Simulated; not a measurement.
# Formation energy of Ru_Al in AlN

Ru on an Al site (Ru_Al) in AlN (P6₃mc), in a supercell of 72 atoms, by r²SCAN. Formation energies are given with chemical potentials of the pure elements. For Al that is the Al-rich limit. Other conditions shift all charge states alike, by an amount that depends on the compounds of Ru too. The solid line is the lowest formation energy, dotted lines continue each charge state, and the slope is the charge.

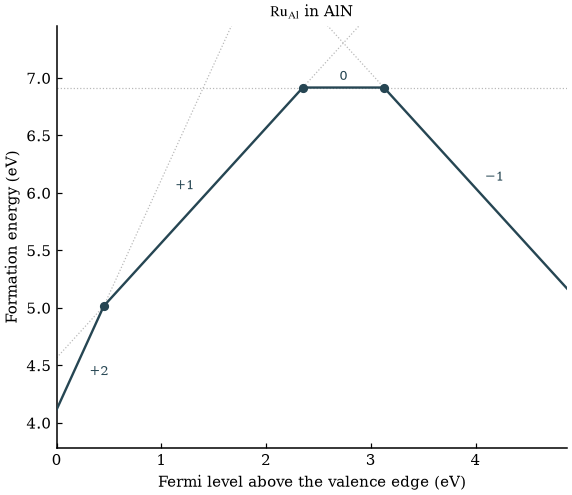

As the Fermi level rises through the gap, the lowest state goes +2 → +1 → 0 → −1. The transition levels are ε(+2/+1) = 0.45 eV, ε(+1/0) = 2.35 eV and ε(0/−1) = 3.13 eV, counted from the valence edge.

Charge states from +2 to −1 were run. Charged states carry corrections for the periodic images and the potential's zero, of up to 1.54 eV. The gap is 4.88 eV in r²SCAN, as a rule still less than the measured one. Ru is taken from the pure element. If one of its compounds is more stable under these conditions, the defect costs more, by the same amount in every charge state.

Unless a measurement is named, the values are calculated.

Wall times in the study that this comes from, which may hold more runs than are used here, all on 4 threads of Arm Neoverse V1, shared host:

| run | level | formula | atoms | charge | k-mesh | cutoff | runs | wall time |
| --- | --- | --- | --- | --- | --- | --- | --- | --- |
| relaxation of atoms | r2SCAN | Al35RuN36 | 72 | -1 to +1 | 1×1×1 | 500 eV | 2 | 97 s to 2.1 min each |
| relaxation of atoms | r2SCAN, spin-polarised | Al35RuN36 | 72 | -1 to +2 | 1×1×1 | 500 eV | 9 | 2.8 to 8.7 min each |
| relaxation of atoms and bands | r2SCAN | AlN | 8 | 0 | 3×3×1 | 500 eV | 1 | 11 s |
| SCF, from a saved state | r2SCAN | Al35RuN36 | 72 | -1 to +1 | 2×2×2 | 500 eV | 2 | 88 to 92 s each |
| SCF, from a saved state | r2SCAN, spin-polarised | Al35RuN36 | 72 | 0 | 2×2×2 | 500 eV | 8 | 4.5 to 9.3 min each |
| SCF and fields at the nuclei, from a saved state | r2SCAN, spin-polarised | Al35RuN36 | 72 | -1 to +2 | 2×2×2 | 500 eV | 9 | 2.9 to 4.7 min each |
| SCF and bands | r2SCAN | AlN | 8 | 0 | 6×6×2 | 500 eV | 1 | 7.3 s |
| place-levels (post-processing) | r2SCAN | Al35RuN36 | 72 | 0 | – | – | 1 | 1.3 s |

Each time is that of one step. Some steps read the files of earlier runs, which need not all be listed here.
